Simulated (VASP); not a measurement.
# BN (Qingsongite): structure and properties in VASP, part 2 of 5

How well does SCAN reproduce what experiment finds for BN (Qingsongite)? The cell is relaxed first, and properties follow on it. The start is a cell from a database of measured crystal structures.

VASP 6.6.1, plane waves and PAW; the level of theory is named at each step.

So far, gap on the k-mesh (eV): step 2 (relaxing cell and atoms (SCAN)) 5.08.

**4. Band structure (SCAN)**

Level of this step: SCAN; plane waves and PAW (B, N) (VASP).

The mesh alone shows little of the dispersion and can miss band extrema, so KPOINTS_OPT adds a path through the symmetry points after the self-consistent cycle.

Input file INCAR:

```
SYSTEM = BN
PREC = Accurate
ENCUT = 520
EDIFF = 1E-06
NELM = 100
ISMEAR = 0
SIGMA = 0.05
LREAL = .FALSE.
ALGO = Normal
METAGGA = SCAN
LASPH = .TRUE.
NBANDS = 16
LORBIT = 11
LWAVE = .FALSE.
LCHARG = .FALSE.
KPAR = 2
```

Input file POSCAR:

```
BN
1.0
    0.0000000000      1.8031657440      1.8031657440
    1.8031657440      0.0000000000      1.8031657440
    1.8031657440      1.8031657440      0.0000000000
B N
1 1
Direct
    0.0000000000      0.0000000000      0.0000000000
    0.2500000000      0.2500000000      0.2500000000
```

Input file KPOINTS:

```
Automatic mesh
0
Gamma
11 11 11
0 0 0
```

Input file KPOINTS_OPT:

```
Line mode
16
Line-mode
Reciprocal
  0.00000000   0.00000000   0.00000000 GAMMA
  0.50000000   0.00000000   0.50000000 X

  0.50000000   0.00000000   0.50000000 X
  0.50000000   0.25000000   0.75000000 W

  0.50000000   0.25000000   0.75000000 W
  0.37500000   0.37500000   0.75000000 K

  0.37500000   0.37500000   0.75000000 K
  0.00000000   0.00000000   0.00000000 GAMMA

  0.00000000   0.00000000   0.00000000 GAMMA
  0.50000000   0.50000000   0.50000000 L

  0.50000000   0.50000000   0.50000000 L
  0.62500000   0.25000000   0.62500000 U

  0.62500000   0.25000000   0.62500000 U
  0.50000000   0.25000000   0.75000000 W

  0.50000000   0.25000000   0.75000000 W
  0.50000000   0.50000000   0.50000000 L

  0.50000000   0.50000000   0.50000000 L
  0.37500000   0.37500000   0.75000000 K

  0.62500000   0.25000000   0.62500000 U
  0.50000000   0.00000000   0.50000000 X
```

PAW data sets: B and N (PBE family, release 64).

Started as:

```bash
$ mpirun -np 2 vasp_std
```

Output:

```text
[banner, memory and clock lines left out]
running    2 mpi-ranks, on    1 nodes
 distrk:  each k-point on    1 cores,    2 groups
 distr:  one band on    1 cores,    1 groups

 POSCAR found type information on POSCAR B N
 POSCAR found :  2 types and       2 ions
 [... a notice as in an earlier step ...]

 LDA part: xc-table for (None), standard interpolation
 POSCAR, INCAR and KPOINTS ok, starting setup
 FFT: planning ... GRIDC
 FFT: planning ... GRID_SOFT
 FFT: planning ... GRID
 WAVECAR not read
 entering main loop
       N       E                     dE             d eps       ncg     rms          rms(c)
DAV:   1     0.953097826946E+01    0.95310E+01   -0.46001E+03  1832   0.506E+02
DAV:   2    -0.225536352612E+02   -0.32085E+02   -0.31185E+02  2384   0.142E+02
DAV:   3    -0.230077833025E+02   -0.45415E+00   -0.45399E+00  1976   0.138E+01
DAV:   4    -0.230080830007E+02   -0.29970E-03   -0.29970E-03  2408   0.408E-01
DAV:   5    -0.230080831954E+02   -0.19462E-06   -0.19463E-06  1984   0.974E-03    0.663E+00
DAV:   6    -0.194606131446E+02    0.35475E+01   -0.18157E+00  2016   0.597E+00    0.360E+00
DAV:   7    -0.195251831821E+02   -0.64570E-01   -0.26741E-01  1968   0.306E+00    0.194E+00
DAV:   8    -0.195434289982E+02   -0.18246E-01   -0.62053E-02  2104   0.130E+00    0.216E-01
DAV:   9    -0.195428763705E+02    0.55263E-03   -0.61090E-03  2264   0.394E-01    0.124E-01
DAV:  10    -0.195429750708E+02   -0.98700E-04   -0.49881E-04  2008   0.139E-01    0.323E-02
DAV:  11    -0.195429616743E+02    0.13397E-04   -0.42281E-05  2440   0.343E-02    0.905E-03
DAV:  12    -0.195429630935E+02   -0.14193E-05   -0.86209E-07  1600   0.705E-03    0.131E-03
DAV:  13    -0.195429625412E+02    0.55230E-06   -0.18881E-07  1136   0.225E-03
   1 F= -.19542963E+02 E0= -.19542963E+02  d E =-.116817E-17
 Start KPOINTS_OPT (optional k-point list driver)
k-point batch [1-56\160]
       N       E                     dE             ncg
DAV:   1     0.127148124832E+04   -0.20799E+05     1824
DAV:   2    -0.535493924445E+03   -0.18070E+04     2352
DAV:   3    -0.562065231202E+03   -0.26571E+02     2176
DAV:   4    -0.562079189687E+03   -0.13958E-01     2280
DAV:   5    -0.562079196348E+03   -0.66618E-05     2192
DAV:   6    -0.562079196356E+03   -0.78721E-08     1792
[...]
k-point batch [113-160\160]
       N       E                     dE             ncg
DAV:   1     0.456611154845E+04   -0.19724E+05     1552
DAV:   2     0.304916003828E+04   -0.15170E+04     2064
DAV:   3     0.302848699363E+04   -0.20673E+02     1840
DAV:   4     0.302847598436E+04   -0.11009E-01     2064
DAV:   5     0.302847597899E+04   -0.53682E-05     1840
DAV:   6     0.302847597898E+04   -0.26994E-08     1664
```

The job ended after 20 s (2 MPI ranks of Intel Xeon 6975P-C (Granite Rapids), shared host; peak memory 0.24 GiB).

OUTCAR, selected parts (step 4):

```text
The static configuration has the point symmetry T_d .

 Found     56 irreducible k-points:

   k-points           NKPTS =     56   k-points in BZ     NKDIM =     56   number of bands    NBANDS=     16

   NELECT =       8.0000    total number of electrons

 E-fermi :   7.5733

 k-point     1 :       0.0000    0.0000    0.0000
  band No.  band energies     occupation
      1     -14.1147      2.00000
      2       7.2921      2.00000
      3       7.2921      2.00000
      4       7.2921      2.00000
      5      16.8151      0.00000
      6      16.8151      0.00000
      7      16.8151      0.00000
      8      18.4436      0.00000
      9      33.5413      0.00000
    ...

 k-point     2 :       0.0909    0.0000    0.0000
  band No.  band energies     occupation
      1     -13.9056      2.00000
      2       6.1671      2.00000
      3       7.0705      2.00000
      4       7.0705      2.00000
      5      17.0804      0.00000
      6      17.1562      0.00000
      7      17.1562      0.00000
      8      19.1383      0.00000
      9      33.2743      0.00000
    ...

  Total        0.0101411      0.0101411      0.0101411      0.0000000     -0.0000000     -0.0000000
  in kB        1.3856722      1.3856722      1.3856722      0.0000000     -0.0000000     -0.0000000
  external PRESSURE =       1.3856722 kB  Pullay stress =       0.0000000 kB

 POSITION                                       TOTAL-FORCE (eV/Angst)
 -----------------------------------------------------------------------------------
      0.00000      0.00000      0.00000        -0.000000      0.000000      0.000000
      0.90158      0.90158      0.90158         0.000000     -0.000000     -0.000000
 -----------------------------------------------------------------------------------
    total drift:                               -0.000001     -0.000001     -0.000001

  FREE ENERGIE OF THE ION-ELECTRON SYSTEM (eV)
  ---------------------------------------------------
  free  energy   TOTEN  =       -19.5429625412 eV

  energy  without entropy=      -19.5429625412  energy(sigma->0) =      -19.54296254

 total charge
# of ion       s       p       d       tot
------------------------------------------
    1        0.686   1.351   0.000   2.037
    2        1.233   2.802   0.000   4.034
--------------------------------------------------
tot          1.919   4.153   0.000   6.072

[... 7 parts as in an earlier step ...]

[... 5 further parts left out ...]
```

This step gave:

| Property | Result |
| --- | --- |
| electronic steps | 13 |
| bands | 16 |
| Fermi energy | 7.573 eV |
| pressure | 0.1386 GPa |
| least gap on mesh and path | 4.970 eV |
| least direct gap on mesh and path | 9.523 eV |
| conduction bottom at k | 0.5, 0, 0.5 |

The electronic bands at the labelled points (eV, zero at the valence-band top; v1 is the highest filled band, c1 the lowest empty one):

```
    point      v3     v2     v1     c1     c2     c3     c4
        Γ    0.00   0.00   0.00   9.52   9.52   9.52  11.15
        X   -9.37  -5.14  -5.14   4.97   9.86  19.32  19.32
        W   -8.02  -7.26  -6.74  10.36  14.29  15.50  15.66
        K   -8.56  -7.96  -4.27   7.51  13.75  17.01  17.96
        Γ    0.00   0.00   0.00   9.52   9.52   9.52  11.15
        L  -11.15  -2.03  -2.03  10.86  11.48  11.48  16.45
        U   -8.56  -7.96  -4.27   7.51  13.75  17.01  17.96
        W   -8.02  -7.26  -6.74  10.36  14.29  15.50  15.66
        L  -11.15  -2.03  -2.03  10.86  11.48  11.48  16.45
        K   -8.56  -7.96  -4.27   7.51  13.75  17.01  17.96
jump to U   -8.56  -7.96  -4.27   7.51  13.75  17.01  17.96
        X   -9.37  -5.14  -5.14   4.97   9.86  19.32  19.32
```

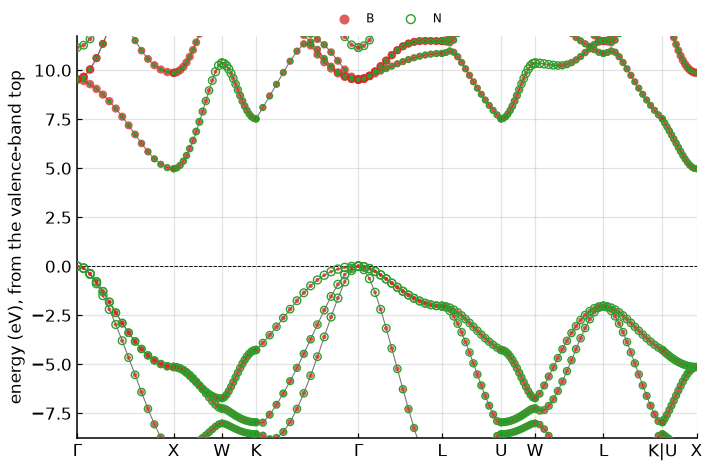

Electronic bands along the path; dots are coloured as in the legend, and their area grows with the weight.

The path lowers the gap by 0.11 eV against the mesh alone, so a band edge lies off the mesh.

The path shows an indirect gap of 4.97 eV (valence top at Γ, conduction bottom at X). The least direct gap is 9.52 eV.

**5. Total and projected DOS (SCAN)**

Here the states are counted by energy and projected on the atoms. The mesh is finer than in the run before.

INCAR: that of step 4 with these lines changed.

```diff
@@ -5,3 +5,3 @@
 NELM = 100
-ISMEAR = 0
+ISMEAR = -5
 SIGMA = 0.05
@@ -16 +16,2 @@
 KPAR = 2
+NEDOS = 2001
```

POSCAR is that of step 4.

Input file KPOINTS:

```
Automatic mesh
0
Gamma
16 16 16
0 0 0
```

Started as:

```bash
$ mpirun -np 2 vasp_std
```

Output:

```text
[... set-up lines as in an earlier step ...]
 entering main loop
       N       E                     dE             d eps       ncg     rms          rms(c)
DAV:   1     0.950206613395E+01    0.95021E+01   -0.46865E+03  4688   0.506E+02
DAV:   2    -0.225474370673E+02   -0.32050E+02   -0.31113E+02  6152   0.142E+02
DAV:   3    -0.230078372604E+02   -0.46040E+00   -0.46021E+00  5256   0.139E+01
DAV:   4    -0.230081424132E+02   -0.30515E-03   -0.30515E-03  6136   0.413E-01
DAV:   5    -0.230081426089E+02   -0.19576E-06   -0.19575E-06  5344   0.984E-03    0.663E+00
DAV:   6    -0.194606606832E+02    0.35475E+01   -0.18161E+00  5168   0.597E+00    0.360E+00
DAV:   7    -0.195252497460E+02   -0.64589E-01   -0.26763E-01  5176   0.307E+00    0.194E+00
DAV:   8    -0.195434940552E+02   -0.18244E-01   -0.61881E-02  5504   0.130E+00    0.217E-01
DAV:   9    -0.195429334290E+02    0.56063E-03   -0.61761E-03  5872   0.396E-01    0.124E-01
DAV:  10    -0.195430321362E+02   -0.98707E-04   -0.50187E-04  5400   0.140E-01    0.326E-02
DAV:  11    -0.195430185570E+02    0.13579E-04   -0.42752E-05  6152   0.344E-02    0.898E-03
DAV:  12    -0.195430199266E+02   -0.13696E-05   -0.86904E-07  4464   0.708E-03    0.133E-03
DAV:  13    -0.195430193577E+02    0.56891E-06   -0.19050E-07  2840   0.226E-03
   1 F= -.19543019E+02 E0= -.19543019E+02  d E =0.000000E+00
```

The job ended after 24 s (2 MPI ranks; peak memory 0.26 GiB).

Parts of OUTCAR (step 5):

```text
   k-points           NKPTS =    145   k-points in BZ     NKDIM =    145   number of bands    NBANDS=     16

   NELECT =       8.0000    total number of electrons

 E-fermi :   7.2989

 k-point     2 :       0.0625    0.0000    0.0000
  band No.  band energies     occupation
      1     -14.0157      2.00000
      2       6.7321      2.00000
      3       7.1836      2.00000
      4       7.1836      2.00000
      5      16.9639      0.00000
      6      16.9827      0.00000
      7      16.9827      0.00000
      8      18.7781      0.00000
      9      33.4153      0.00000
    ...

  Total        0.0103979      0.0103979      0.0103979      0.0000000      0.0000000      0.0000000
  in kB        1.4207496      1.4207496      1.4207496      0.0000000      0.0000000      0.0000000
  external PRESSURE =       1.4207496 kB  Pullay stress =       0.0000000 kB

  FREE ENERGIE OF THE ION-ELECTRON SYSTEM (eV)
  ---------------------------------------------------
  free  energy   TOTEN  =       -19.5430193577 eV

  energy  without entropy=      -19.5430193577  energy(sigma->0) =      -19.54301936

[... 10 parts as in an earlier step ...]

[... 7 further parts left out ...]
```

This step gave:

- irreducible k points: 145
- Fermi energy: 7.299 eV
- pressure: 0.1421 GPa
- conduction bottom at k: 0.5, 0.5, 0
- gap on the k-mesh: 4.970 eV

The density of states has structure finer than the step of the table below, so its rows give means over 2 eV, whole bins alone (the curve runs from -12.0 to 13.0 eV). Peaks (eV: height): total -8.7: 1.20, 10.1: 1.03, 11.4: 1.38, 12.7: 1.30; N p -8.7: 0.439, -2.3: 0.440, 10.1: 0.163, 12.7: 0.188; B p -5.0: 0.214, 10.9: 0.269, 11.4: 0.453, 11.7: 0.370; B s -8.7: 0.275, 10.9: 0.129, 11.4: 0.134, 12.7: 0.150; N s -8.7: 0.0367, 10.9: 0.0863, 11.4: 0.0788, 12.7: 0.0832.

States under -12.0 eV and over 13.0 eV are left out. The density of states by energy, zero at the valence-band top; means over each step; values in states/eV/cell:

```
energy (eV)   total      N p     B p      B s      N s
        -10   0.295    0.101  0.0391   0.0550  0.00690
         -8   0.562    0.209  0.0708   0.0994   0.0254
         -6   0.626    0.270   0.128   0.0500   0.0168
         -4   0.830    0.411   0.195   0.0262   0.0104
         -2   0.600    0.342   0.128  0.00700  0.00418
          0  0.0845   0.0546  0.0130   3.3e-4   3.5e-4
          2       0        0       0        0        0
          4  1.3e-5        0       0        0   1.8e-6
          6  0.0836  0.00398  0.0177  0.00133  0.00924
          8   0.276   0.0250  0.0687   0.0102   0.0211
         10   0.725   0.0857   0.208   0.0463   0.0388
```

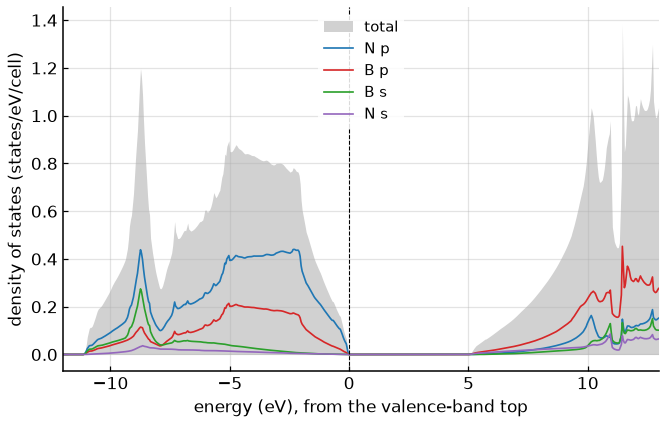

Density of states, plotted against energy.

The gap on this mesh is 4.97 eV. In the top eV of the valence band the largest shares in the PAW spheres are N p 65 % and B p 15 %; in the lowest eV of the conduction band, B p 20 % and N s 12 %. The rest lies in smaller channels or between the spheres.

(Continued in part 3 of 5.)

[Lines on the potential files, build, host, timing and source positions are cut from VASP's logs without a mark.]

[Logs are printed without paths, hosts, clocks, repeated set-up lines and the standing remarks that a program may print on its own settings, such as how far it seeks lower states.]

[Hosts, paths, dates, database ids (printed as entryN), source tags and the programs' standing remarks are cut or masked in the printed files.]

[A measured line is paired with the nearest computed mode of its activity, which favours agreement.]

[In band tables of VASP the shares of atoms and orbitals are scaled to a sum of 1 inside the atoms' spheres.]
